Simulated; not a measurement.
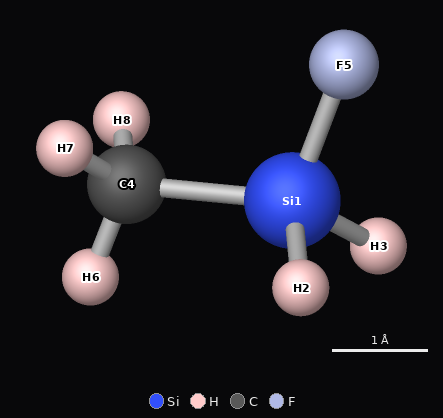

Fig. 1: The structure as given in the input (ball-and-stick view, seen at a tilt; atoms are numbered from 1 in the order of the input).

# Geometry relaxation, with input and output: CH₅FSi

- system: CH₅FSi
- method: RKS PBE0-D4/def2-TZVP

Figures and captions count atoms from 1; the log counts them from 0 in places.

## Input
```yaml
crystal:
  periodic: [false, false, false]
  atoms:
    - {symbol: Si, position_ang: [0.691562, -1.566664, -0.003623]}
    - {symbol: H, position_ang: [-0.230578, -1.114371, 1.070109]}
    - {symbol: H, position_ang: [0.777255, -3.048993, 0.011263]}
    - {symbol: C, position_ang: [0.168406, -0.931154, -1.663260]}
    - {symbol: F, position_ang: [2.149900, -1.001583, 0.351851]}
    - {symbol: H, position_ang: [-0.830749, -1.303020, -1.907416]}
    - {symbol: H, position_ang: [0.135549, 0.160330, -1.673150]}
    - {symbol: H, position_ang: [0.855299, -1.264215, -2.444485]}
basis:
  gaussian: {orbitals: def2-TZVP}
hamiltonian: {xc: pbe0, dispersion: d4}
relax: {f_tol: 0.005, max_steps: 200}
```

Command:
```bash
dft run in.yaml --threads 8 --pin off --events-out ev --progress --plain --max-ram 19148MiB
```

## Log
```
Functional definition: PBE0
  name "PBE0"
  cite "Adamo & Barone, J. Chem. Phys. 110, 6158 (1999) doi:10.1063/1.478522"
  cite "Perdew, Burke & Ernzerhof, Phys. Rev. Lett. 77, 3865 (1996) doi:10.1103/PhysRevLett.77.3865"
  parent pbe
  parameter a = 0.25
  parameter kappa = 0.804
  parameter beta = 0.06672455060314922
  exchange = (1 - a)*pbe_x(kappa = kappa, mu = beta*pi^2/3) + a*exact_x
  correlation = pbe_c(beta = beta)
824 factors; their error is unknown
mean field evaluation 1: about -11703.8207 eV, gradient 5.4e1 eV
mean field evaluation 2: about -11701.3993 eV, gradient 6.3e1 eV
mean field evaluation 4: about -11709.4569 eV, gradient 3.2e0 eV
mean field evaluation 8: about -11709.4768 eV, gradient 3.8e-2 eV
mean field evaluation 16: about -11709.5168 eV, gradient 5.6e-5 eV
mean field -11709.51683787 eV, -430.3168067962 hartree, gradient 5.6e-5 eV, S^2 0.000000; 0 other end points of the search recorded, 0 dependent functions left out
the calculation of the forces begins
reference -11709.51686449 eV, -430.3168077745 hartree; 17, 17 occupied and 112, 112 virtual orbitals, 824 factors
relax step   1: F+E_penalty+E_count = -11709.60775929 eV  Δ(F+E_penalty+E_count) = +0.000e0 eV  max|allowed force component| = 4.970e-2 eV/Å  Δτ_max = 0.0000 Å  (24 SCF iters, accepted)
these checks for a lower state are left out or cut short: starts, cluster_reference, orbital_swaps, neighbouring_geometries, increment
824 factors; their error is unknown
mean field -11709.51691878 eV, -430.3168097697 hartree, gradient 1.2e-5 eV, S^2 0.000000; 0 other end points of the search recorded, 0 dependent functions left out
the calculation of the forces begins
reference -11709.51694541 eV, -430.3168107482 hartree; 17, 17 occupied and 112, 112 virtual orbitals, 824 factors
relax step   2: F+E_penalty+E_count = -11709.60785061 eV  Δ(F+E_penalty+E_count) = -9.133e-5 eV  max|allowed force component| = 8.859e-3 eV/Å  Δτ_max = 0.0039 Å  (22 SCF iters, accepted)
these checks for a lower state are left out or cut short: starts, cluster_reference, orbital_swaps, neighbouring_geometries, increment
824 factors; their error is unknown
mean field -11709.51693545 eV, -430.3168103822 hartree, gradient 9.6e-6 eV, S^2 0.000000; 0 other end points of the search recorded, 0 dependent functions left out
the calculation of the forces begins
reference -11709.51696208 eV, -430.3168113608 hartree; 17, 17 occupied and 112, 112 virtual orbitals, 824 factors
relax step   3: F+E_penalty+E_count = -11709.60786110 eV  Δ(F+E_penalty+E_count) = -1.049e-5 eV  max|allowed force component| = 5.017e-3 eV/Å  Δτ_max = 0.0013 Å  (20 SCF iters, accepted)
these checks for a lower state are left out or cut short: starts, cluster_reference, orbital_swaps, neighbouring_geometries, increment
824 factors; their error is unknown
mean field evaluation 32: about -11709.5169 eV, gradient 9.1e-4 eV
mean field -11709.51694624 eV, -430.3168107786 hartree, gradient 1.4e-5 eV, S^2 0.000000; 0 other end points of the search recorded, 0 dependent functions left out
the calculation of the forces begins
reference -11709.51697287 eV, -430.3168117572 hartree; 17, 17 occupied and 112, 112 virtual orbitals, 824 factors
relax step   4: F+E_penalty+E_count = -11709.60786986 eV  Δ(F+E_penalty+E_count) = -8.757e-6 eV  max|allowed force component| = 1.159e-3 eV/Å  Δτ_max = 0.0033 Å  (21 SCF iters, accepted)
```

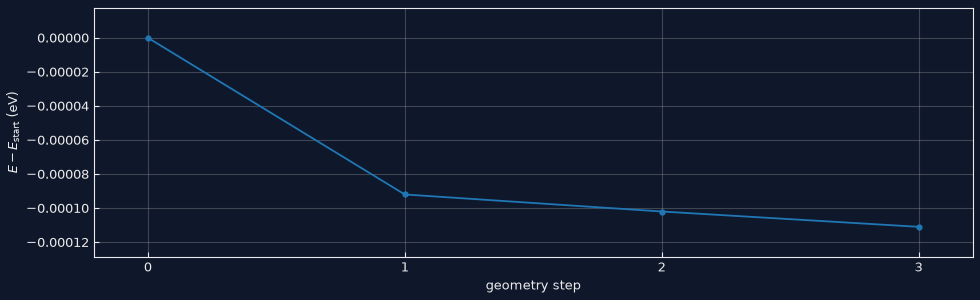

Fig. 2: Progress of the relaxation, step by step (the first geometry is step 0 here and step 1 in the log). The energy falls by next to nothing (0.0 eV) in 3 geometry steps. Largest force component: 0.05 eV/Å at the start, 0.0012 eV/Å at the end. The largest moves after the best rigid fit, 0.006 Å, are those of H2, H6 and H8. By element the largest moves are H 0.006 Å, F 0.004 Å, Si 0.002 Å, C 0.001 Å. (Atoms are counted from 1 in the order of the input.)

```
824 factors; their error is unknown
mean field -11709.51694624 eV, -430.3168107786 hartree, gradient 2.1e-5 eV, S^2 0.000000; 1 other end points of the search recorded, 0 dependent functions left out
the calculation of the forces begins
reference -11709.51697287 eV, -430.3168117572 hartree; 17, 17 occupied and 112, 112 virtual orbitals, 824 factors
Total energy: -11709.60789649 eV, -430.3201531388 hartree
Atom 0 at     0.690590    -1.567784    -0.001900 Å, force     0.000696     0.000260     0.000547 eV/Å
Atom 1 at    -0.228840    -1.108975     1.069989 Å, force     0.000424     0.000015    -0.000114 eV/Å
Atom 2 at     0.774832    -3.050206     0.010931 Å, force    -0.000144     0.000570     0.000068 eV/Å
Atom 3 at     0.168531    -0.931552    -1.662496 Å, force    -0.000261    -0.000329     0.000188 eV/Å
Atom 4 at     2.151055    -1.004310     0.349354 Å, force    -0.001159    -0.000655    -0.000591 eV/Å
Atom 5 at    -0.828418    -1.307391    -1.909934 Å, force     0.000071    -0.000194    -0.000225 eV/Å
Atom 6 at     0.130953     0.160061    -1.670993 Å, force    -0.000096     0.000015     0.000209 eV/Å
Atom 7 at     0.857942    -1.259513    -2.443662 Å, force     0.000468     0.000317    -0.000083 eV/Å
Dipole moment:    -0.285290    -0.026279    -0.222195 e Å
```

## Trajectory as extended XYZ (Å, eV, eV/Å), 4 frames, from step=1 to step=4
```
8
Properties=species:S:1:pos:R:3:forces:R:3 step=1 energy=-11709.60776
Si    0.6916   -1.5667   -0.0036   -0.0295  -0.0212   0.0497
H    -0.2306   -1.1144    1.0701    0.0100   0.0071  -0.0169
H     0.7773   -3.0490    0.0113    0.0051  -0.0008  -0.0115
C     0.1684   -0.9312   -1.6633    0.0067  -0.0036  -0.0039
F     2.1499   -1.0016    0.3519    0.0099   0.0077  -0.0074
H    -0.8307   -1.3030   -1.9074    0.0002  -0.0031  -0.0015
H     0.1355    0.1603   -1.6731    0.0008   0.0086  -0.0035
H     0.8553   -1.2642   -2.4445   -0.0032   0.0054  -0.0051
8
Properties=species:S:1:pos:R:3:forces:R:3 step=2 energy=-11709.60785
Si    0.6906   -1.5677   -0.0020   -0.0089  -0.0035   0.0062
H    -0.2307   -1.1106    1.0694    0.0047  -0.0040  -0.0036
H     0.7778   -3.0500    0.0088   -0.0019   0.0013   0.0034
C     0.1686   -0.9317   -1.6623    0.0007   0.0000  -0.0040
F     2.1496   -1.0021    0.3507    0.0084   0.0029   0.0020
H    -0.8300   -1.3044   -1.9074   -0.0014  -0.0008  -0.0026
H     0.1349    0.1600   -1.6720   -0.0010   0.0028  -0.0004
H     0.8558   -1.2632   -2.4439   -0.0006   0.0014  -0.0009
8
Properties=species:S:1:pos:R:3:forces:R:3 step=3 energy=-11709.60786
Si    0.6907   -1.5677   -0.0019   -0.0040  -0.0025   0.0002
H    -0.2301   -1.1107    1.0696    0.0006  -0.0002   0.0000
H     0.7771   -3.0500    0.0099   -0.0009   0.0002   0.0010
C     0.1686   -0.9316   -1.6624   -0.0001  -0.0002  -0.0013
F     2.1500   -1.0026    0.3505    0.0050   0.0018   0.0008
H    -0.8297   -1.3049   -1.9082   -0.0003  -0.0004  -0.0011
H     0.1340    0.1601   -1.6720   -0.0007   0.0007   0.0005
H     0.8561   -1.2622   -2.4441    0.0004   0.0007   0.0000
8
Properties=species:S:1:pos:R:3:forces:R:3 step=4 energy=-11709.60787
Si    0.6906   -1.5678   -0.0019    0.0007   0.0003   0.0005
H    -0.2288   -1.1090    1.0700    0.0004   0.0000  -0.0001
H     0.7748   -3.0502    0.0109   -0.0001   0.0006   0.0001
C     0.1685   -0.9316   -1.6625   -0.0003  -0.0003   0.0002
F     2.1511   -1.0043    0.3494   -0.0012  -0.0007  -0.0006
H    -0.8284   -1.3074   -1.9099    0.0001  -0.0002  -0.0002
H     0.1310    0.1601   -1.6710   -0.0001   0.0000   0.0002
H     0.8579   -1.2595   -2.4437    0.0005   0.0003  -0.0001
```

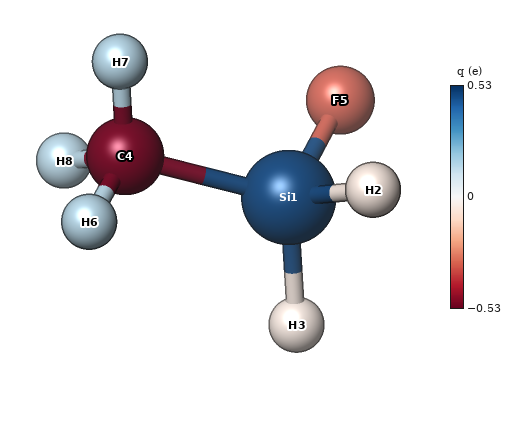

Fig. 3: Mulliken charges, as the colour of each atom (ball-and-stick view, seen at a tilt; atoms are numbered from 1 in the order of the input; Mulliken charges depend strongly on the basis). By element: Si +0.49, H −0.05 to +0.15, C −0.51 and F −0.33 e.

## Key numbers

| quantity | value |
| --- | --- |
| outcome | converged |
| total energy | −11709.6079 eV |
| mean-field energy | −11709.5170 eV |
| dispersion energy | −0.0909 eV |
| SCF solution under orbital rotations | stable |
| largest force (length of the vector) at the end | 0.001 eV/Å |
| dipole moment | 1.74 D |
| hardware | 8 threads of Arm Neoverse V1, 23 GiB of memory available, shared host |
| wall time | 3.1 s (CPU time 20 s) |
| peak memory | 0.61 GiB |
